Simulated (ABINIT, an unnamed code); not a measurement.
# CsI (Pm-3m): zone-centre phonons, part 2 of 3

Wanted: the vibrations of CsI (Pm-3m) at Γ, by two programs.

ABINIT 10.8.3; DFT LDA, scalar-relativistic, plane waves, PseudoDojo norm-conserving pseudopotentials.

So far. Step 5 (Linear response at Γ): The acoustic modes at Γ come out as far as 0.1 cm⁻¹ from zero, where they should vanish, a small numerical error; the Born charges miss their sum rule by 0.0047 e, which is good. The relaxed cell has a = 4.401 Å (conventional setting).

## (6) Zone-centre analysis

anaddb reads the merged derivatives, imposes the acoustic sum rule and charge neutrality, and adds the LO-TO term along chosen directions.

anaddb.abi

```
ddb_filepath "gamma_DDB"
output_file "anaddb.abo"
outdata_prefix "anaddb"
asr 1
chneut 1
enunit 2
eivec 1
nph1l 1
qph1l 0.0 0.0 0.0 1.0
dieflag 1
nph2l 3
qph2l 
    1.0 0.0 0.0 0.0
    0.0 0.0 1.0 0.0
    1.0 1.0 1.0 0.0
```

mrgddb.in

```
gamma_DDB
merged
2
dfpt_gammao_DS2_DDB
gso_DDB
```

The run is started by

```sh
$ mrgddb < mrgddb.in > mrgddb.log
$ OMP_NUM_THREADS=1 anaddb anaddb.abi > anaddb.log
```

anaddb.abo, the main output file:

```text
[banners, grids, parts of the stress and lines that vanish by symmetry left out]
-outvars_anaddb: echo values of input variables ----------------------

 Flags :
[...]
Dielectric Tensor and Effective Charges
[...]
Effective charge tensors after
[...]
Phonon wavevector (reduced coordinates) :  0.00000  0.00000  0.00000
 Phonon energies in Hartree :
[...]
Phonon energies in meV     :
-  0.000000E+00  0.000000E+00  0.000000E+00  8.484083E+00  8.484083E+00
-  8.484083E+00
 Phonon frequencies in cm-1    :
-  0.000000E+00  0.000000E+00  0.000000E+00  6.842875E+01  6.842875E+01
-  6.842875E+01
 Phonon frequencies in Thz     :
-  0.000000E+00  0.000000E+00  0.000000E+00  2.051442E+00  2.051442E+00
-  2.051442E+00
 Phonon energies in Kelvin  :
-  0.000000E+00  0.000000E+00  0.000000E+00  9.845370E+01  9.845370E+01
-  9.845370E+01
[...]
-  1  0.00000000E+00  0.00000000E+00 -1.45308951E-03
-     0.00000000E+00  0.00000000E+00  0.00000000E+00
-  2  0.00000000E+00  0.00000000E+00 -1.45308768E-03
-     0.00000000E+00  0.00000000E+00  0.00000000E+00
[...]
-  1  0.00000000E+00 -1.45308951E-03  0.00000000E+00
-     0.00000000E+00  0.00000000E+00  0.00000000E+00
-  2  0.00000000E+00 -1.45308768E-03  0.00000000E+00
-     0.00000000E+00  0.00000000E+00  0.00000000E+00
[...]
-  1  1.45308951E-03  0.00000000E+00  0.00000000E+00
-     0.00000000E+00  0.00000000E+00  0.00000000E+00
-  2  1.45308768E-03  0.00000000E+00  0.00000000E+00
-     0.00000000E+00  0.00000000E+00  0.00000000E+00
[...]
-  1  0.00000000E+00  0.00000000E+00  1.41990379E-03
-     0.00000000E+00  0.00000000E+00  0.00000000E+00
-  2  0.00000000E+00  0.00000000E+00 -1.48704897E-03
-     0.00000000E+00  0.00000000E+00  0.00000000E+00
[...]
-  1  0.00000000E+00 -1.41990379E-03  0.00000000E+00
-     0.00000000E+00  0.00000000E+00  0.00000000E+00
-  2  0.00000000E+00  1.48704897E-03  0.00000000E+00
-     0.00000000E+00  0.00000000E+00  0.00000000E+00
[...]
-  1  1.41990379E-03  0.00000000E+00  0.00000000E+00
-     0.00000000E+00  0.00000000E+00  0.00000000E+00
-  2 -1.48704897E-03  0.00000000E+00  0.00000000E+00
-     0.00000000E+00  0.00000000E+00  0.00000000E+00
[...]
-     1         -0.000000     0.000000    -0.000001     0.000001
-     2          0.000000    -0.000001    -0.000000     0.000001
-     3          0.000001     0.000000     0.000000     0.000001
-     4         -0.000000     0.000003     1.858702     1.858702
-     5          0.000000    -1.858702     0.000003     1.858702
-     6          1.858702     0.000000    -0.000000     1.858702
[...]
-   1     Real    0.0000E+00  0.0000E+00  0.0000E+00  0.0000E+00  0.0000E+00  0.0000E+00  0.0000E+00
[...]
-   2     Real    0.0000E+00  0.0000E+00  0.0000E+00  0.0000E+00  0.0000E+00  0.0000E+00  0.0000E+00
[...]
-   3     Real    0.0000E+00  0.0000E+00  0.0000E+00  0.0000E+00  0.0000E+00  0.0000E+00  0.0000E+00
[...]
-   4     Real    0.0000E+00  0.0000E+00  1.4605E-05  0.0000E+00  0.0000E+00  2.5086E-11  1.4605E-05
[...]
-   5     Real    0.0000E+00  1.4605E-05  0.0000E+00 -3.3733E-12  0.0000E+00 -2.5086E-11  1.4605E-05
[...]
-   6     Real    1.4605E-05  0.0000E+00  0.0000E+00  3.3733E-12  0.0000E+00  0.0000E+00  1.4605E-05
[...]
Phonon at Gamma, with non-analyticity in the
[...]
Phonon energies in Hartree :
[...]
Phonon energies in meV     :
-  0.000000E+00  0.000000E+00  0.000000E+00  8.484083E+00  8.484083E+00
-  1.165307E+01
 Phonon frequencies in cm-1    :
-  0.000000E+00  0.000000E+00  0.000000E+00  6.842875E+01  6.842875E+01
-  9.398837E+01
 Phonon frequencies in Thz     :
-  0.000000E+00  0.000000E+00  0.000000E+00  2.051442E+00  2.051442E+00
-  2.817700E+00
 Phonon energies in Kelvin  :
-  0.000000E+00  0.000000E+00  0.000000E+00  9.845370E+01  9.845370E+01
-  1.352283E+02
[...]
-  1  0.00000000E+00  0.00000000E+00 -1.45308951E-03
-     0.00000000E+00  0.00000000E+00  0.00000000E+00
-  2  0.00000000E+00  0.00000000E+00 -1.45308768E-03
-     0.00000000E+00  0.00000000E+00  0.00000000E+00
[...]
Phonon at Gamma, with non-analyticity in the
[...]
Phonon energies in Hartree :
[...]
Phonon energies in meV     :
-  0.000000E+00  0.000000E+00  0.000000E+00  8.484083E+00  8.484083E+00
-  1.165307E+01
 Phonon frequencies in cm-1    :
-  0.000000E+00  0.000000E+00  0.000000E+00  6.842875E+01  6.842875E+01
-  9.398837E+01
 Phonon frequencies in Thz     :
-  0.000000E+00  0.000000E+00  0.000000E+00  2.051442E+00  2.051442E+00
-  2.817700E+00
 Phonon energies in Kelvin  :
-  0.000000E+00  0.000000E+00  0.000000E+00  9.845370E+01  9.845370E+01
-  1.352283E+02
[...]
Phonon at Gamma, with non-analyticity in the
[...]
Phonon energies in Hartree :
[...]
Phonon energies in meV     :
-  0.000000E+00  0.000000E+00  0.000000E+00  8.484083E+00  8.484083E+00
-  1.165307E+01
 Phonon frequencies in cm-1    :
-  0.000000E+00  0.000000E+00  0.000000E+00  6.842875E+01  6.842875E+01
-  9.398837E+01
 Phonon frequencies in Thz     :
-  0.000000E+00  0.000000E+00  0.000000E+00  2.051442E+00  2.051442E+00
-  2.817700E+00
 Phonon energies in Kelvin  :
-  0.000000E+00  0.000000E+00  0.000000E+00  9.845370E+01  9.845370E+01
-  1.352283E+02
[...]
-  1  1.59647950E-06 -1.45308065E-03 -4.77350905E-06
-     0.00000000E+00  0.00000000E+00  0.00000000E+00
-  2  1.59619080E-06 -1.45307911E-03 -4.77378974E-06
-     0.00000000E+00  0.00000000E+00  0.00000000E+00
[...]
-  1  1.45308801E-03  1.59227652E-06  1.19645057E-06
-     0.00000000E+00  0.00000000E+00  0.00000000E+00
-  2  1.45308647E-03  1.59256113E-06  1.19673568E-06
-     0.00000000E+00  0.00000000E+00  0.00000000E+00
[...]
-  1  1.45370370E-04  9.23414199E-04 -1.06878457E-03
-     0.00000000E+00  0.00000000E+00  0.00000000E+00
-  2 -1.52244723E-04 -9.67081108E-04  1.11932583E-03
-     0.00000000E+00  0.00000000E+00  0.00000000E+00
[...]
-  1  1.15019649E-03 -7.00992681E-04 -4.49203814E-04
-     0.00000000E+00  0.00000000E+00  0.00000000E+00
-  2 -1.20458761E-03  7.34141601E-04  4.70446006E-04
-     0.00000000E+00  0.00000000E+00  0.00000000E+00
[...]
Direction                     Dielectric constant
[...]
0.00000   0.00000   1.00000      6.98605001
   1.00000   1.00000   1.00000      6.98605001
-
```

This step gave:

- mean static dielectric constant: 6.986
- highest mode moved by the LO-TO term: 93.99 cm⁻¹

No LO-TO term; unit eigenvectors of the mass-weighted matrix, from anaddb's displacements. The modes at Γ (shares of kinetic energy by element, %):

```
mode  frequency (cm⁻¹)  symmetry  Cs %  I %
   1               0.0  acoustic    51   49
   2               0.0  acoustic    51   49
   3               0.0  acoustic    51   49
   4              68.4       T1u    49   51
   5              68.4       T1u    49   51
   6              68.4       T1u    49   51
```

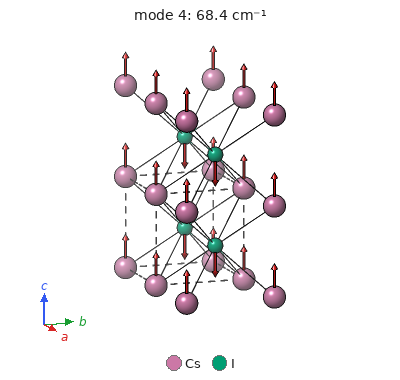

Displacement patterns of mode 4 at Γ; arrows are exaggerated. 2×1×2 cells are drawn. Some periodic images of atoms are drawn too.

Trace of the oscillator strength, degenerate modes summed. Lines of the infrared spectrum (strongest = 100):

```
position (cm⁻¹)  lines merged  IR intensity, relative
             68             3                     100
```

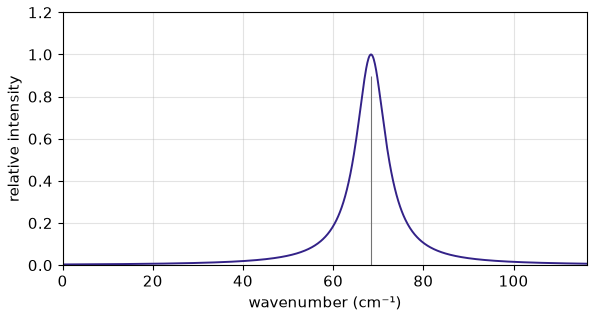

The infrared spectrum, broadened with Lorentzians of width 8 cm⁻¹; bars mark the lines.

Static dielectric tensor (ions relaxed, fixed cell):

```
6.99 0.00 0.00
0.00 6.99 0.00
0.00 0.00 6.99
```

The rule moves no optical mode by more than 0.1 cm⁻¹.

## (7) Sum rules set otherwise (asr 0)

Without the rule the raw error of the acoustic modes shows.

anaddb.abi: that of step 6 with these lines changed.

```diff
@@ -3,4 +3,4 @@
 outdata_prefix "anaddb"
-asr 1
-chneut 1
+asr 0
+chneut 0
 enunit 2
```

mrgddb.in is that of step 6.

anaddb.abo, the main output file:

```text
[banners, grids, parts of the stress and lines that vanish by symmetry left out]
-outvars_anaddb: echo values of input variables ----------------------

 Flags :
[...]
Dielectric Tensor and Effective Charges
[...]
Effective charge tensors after
[...]
Phonon wavevector (reduced coordinates) :  0.00000  0.00000  0.00000
 Phonon energies in Hartree :
[...]
Phonon energies in meV     :
- -1.050386E-02 -1.050380E-02 -1.050361E-02  8.484076E+00  8.484076E+00
-  8.484076E+00
 Phonon frequencies in cm-1    :
- -8.471937E-02 -8.471885E-02 -8.471729E-02  6.842869E+01  6.842869E+01
-  6.842869E+01
 Phonon frequencies in Thz     :
- -2.539823E-03 -2.539807E-03 -2.539761E-03  2.051441E+00  2.051441E+00
-  2.051441E+00
 Phonon energies in Kelvin  :
- -1.218923E-01 -1.218915E-01 -1.218893E-01  9.845362E+01  9.845362E+01
-  9.845362E+01
[...]
-  1  0.00000000E+00  0.00000000E+00  1.45308618E-03
-     0.00000000E+00  0.00000000E+00  0.00000000E+00
-  2  0.00000000E+00  0.00000000E+00  1.45309118E-03
-     0.00000000E+00  0.00000000E+00  0.00000000E+00
[...]
-  1  0.00000000E+00  1.45308618E-03  0.00000000E+00
-     0.00000000E+00  0.00000000E+00  0.00000000E+00
-  2  0.00000000E+00  1.45309118E-03  0.00000000E+00
-     0.00000000E+00  0.00000000E+00  0.00000000E+00
[...]
-  1  1.45308618E-03  0.00000000E+00  0.00000000E+00
-     0.00000000E+00  0.00000000E+00  0.00000000E+00
-  2  1.45309118E-03  0.00000000E+00  0.00000000E+00
-     0.00000000E+00  0.00000000E+00  0.00000000E+00
[...]
-  1  0.00000000E+00  0.00000000E+00  1.41990720E-03
-     0.00000000E+00  0.00000000E+00  0.00000000E+00
-  2  0.00000000E+00  0.00000000E+00 -1.48704556E-03
-     0.00000000E+00  0.00000000E+00  0.00000000E+00
[...]
-  1  0.00000000E+00  1.41990720E-03  0.00000000E+00
-     0.00000000E+00  0.00000000E+00  0.00000000E+00
-  2  0.00000000E+00 -1.48704556E-03  0.00000000E+00
-     0.00000000E+00  0.00000000E+00  0.00000000E+00
[...]
-  1  1.41990720E-03  0.00000000E+00  0.00000000E+00
-     0.00000000E+00  0.00000000E+00  0.00000000E+00
-  2 -1.48704556E-03  0.00000000E+00  0.00000000E+00
-     0.00000000E+00  0.00000000E+00  0.00000000E+00
[...]
-     1         -0.000000    -0.000000     0.003343     0.003343
-     2          0.000000     0.003343     0.000000     0.003343
-     3          0.003343    -0.000000    -0.000000     0.003343
-     4         -0.000000    -0.000000     1.858625     1.858625
-     5          0.000000     1.858625     0.000000     1.858625
-     6          1.858625    -0.000000     0.000000     1.858625
[...]
-   1     Real    0.0000E+00  0.0000E+00  4.7185E-11  0.0000E+00  0.0000E+00  0.0000E+00  4.7185E-11
[...]
-   2     Real    0.0000E+00  4.7185E-11  0.0000E+00  0.0000E+00  0.0000E+00  0.0000E+00  4.7185E-11
[...]
-   3     Real    4.7185E-11  0.0000E+00  0.0000E+00  0.0000E+00  0.0000E+00  0.0000E+00  4.7185E-11
[...]
-   4     Real    0.0000E+00  0.0000E+00  1.4604E-05  0.0000E+00  0.0000E+00  0.0000E+00  1.4604E-05
[...]
-   5     Real    0.0000E+00  1.4604E-05  0.0000E+00  8.5508E-13  0.0000E+00  0.0000E+00  1.4604E-05
[...]
-   6     Real    1.4604E-05  0.0000E+00  0.0000E+00 -8.5508E-13  0.0000E+00  0.0000E+00  1.4604E-05
[...]
Phonon at Gamma, with non-analyticity in the
[...]
Phonon energies in Hartree :
[...]
Phonon energies in meV     :
- -1.050386E-02 -1.050380E-02 -1.018501E-03  8.484076E+00  8.484076E+00
-  1.165284E+01
 Phonon frequencies in cm-1    :
- -8.471937E-02 -8.471885E-02 -8.214764E-03  6.842869E+01  6.842869E+01
-  9.398653E+01
 Phonon frequencies in Thz     :
- -2.539823E-03 -2.539807E-03 -2.462724E-04  2.051441E+00  2.051441E+00
-  2.817645E+00
 Phonon energies in Kelvin  :
- -1.218923E-01 -1.218915E-01 -1.181921E-02  9.845362E+01  9.845362E+01
-  1.352256E+02
[...]
-  1  0.00000000E+00  0.00000000E+00  1.45308618E-03
-     0.00000000E+00  0.00000000E+00  0.00000000E+00
-  2  0.00000000E+00  0.00000000E+00  1.45309118E-03
-     0.00000000E+00  0.00000000E+00  0.00000000E+00
[...]
Phonon at Gamma, with non-analyticity in the
[...]
Phonon energies in Hartree :
[...]
Phonon energies in meV     :
- -1.050380E-02 -1.050361E-02 -1.021156E-03  8.484076E+00  8.484076E+00
-  1.165284E+01
 Phonon frequencies in cm-1    :
- -8.471885E-02 -8.471729E-02 -8.236181E-03  6.842869E+01  6.842869E+01
-  9.398653E+01
 Phonon frequencies in Thz     :
- -2.539807E-03 -2.539761E-03 -2.469145E-04  2.051441E+00  2.051441E+00
-  2.817645E+00
 Phonon energies in Kelvin  :
- -1.218915E-01 -1.218893E-01 -1.185003E-02  9.845362E+01  9.845362E+01
-  1.352256E+02
[...]
Phonon at Gamma, with non-analyticity in the
[...]
Phonon energies in Hartree :
[...]
Phonon energies in meV     :
- -1.050383E-02 -1.050368E-02 -1.020051E-03  8.484076E+00  8.484076E+00
-  1.165284E+01
 Phonon frequencies in cm-1    :
- -8.471913E-02 -8.471788E-02 -8.227264E-03  6.842869E+01  6.842869E+01
-  9.398653E+01
 Phonon frequencies in Thz     :
- -2.539816E-03 -2.539778E-03 -2.466472E-04  2.051441E+00  2.051441E+00
-  2.817645E+00
 Phonon energies in Kelvin  :
- -1.218919E-01 -1.218901E-01 -1.183720E-02  9.845362E+01  9.845362E+01
-  1.352256E+02
[...]
-  1  1.17770710E-03 -7.13196693E-04 -4.64559897E-04
-     0.00000000E+00  0.00000000E+00  0.00000000E+00
-  2  1.17771112E-03 -7.13199174E-04 -4.64561523E-04
-     0.00000000E+00  0.00000000E+00  0.00000000E+00
[...]
-  1  8.38271194E-04  8.38240012E-04  8.38229618E-04
-     0.00000000E+00  0.00000000E+00  0.00000000E+00
-  2  8.39691731E-04  8.39660549E-04  8.39650155E-04
-     0.00000000E+00  0.00000000E+00  0.00000000E+00
[...]
-  1  1.45377284E-04  9.23412416E-04 -1.06878970E-03
-     0.00000000E+00  0.00000000E+00  0.00000000E+00
-  2 -1.52251249E-04 -9.67074699E-04  1.11932595E-03
-     0.00000000E+00  0.00000000E+00  0.00000000E+00
[...]
-  1  1.15019843E-03 -7.00999636E-04 -4.49198793E-04
-     0.00000000E+00  0.00000000E+00  0.00000000E+00
-  2 -1.20458397E-03  7.34145437E-04  4.70438538E-04
-     0.00000000E+00  0.00000000E+00  0.00000000E+00
[...]
Direction                     Dielectric constant
[...]
0.00000   0.00000   1.00000      6.98578748
   1.00000   1.00000   1.00000      6.98578748
-
```

Zone-centre frequencies as printed; negative means imaginary. Modes:

```
mode  frequency (cm⁻¹)
   1             -0.08
   2             -0.08
   3             -0.08
   4             68.43
   5             68.43
   6             68.43
```

[end of part 2 of 3]

[Host names and launcher messages were left out of these logs when they were recorded.]

[Logs are printed without paths, hosts, clocks, repeated set-up lines and the standing remarks that a program may print on its own settings, such as how far it seeks lower states.]

[Hosts, paths, dates, database ids (printed as entryN), source tags and the programs' standing remarks are cut or masked in the printed files.]
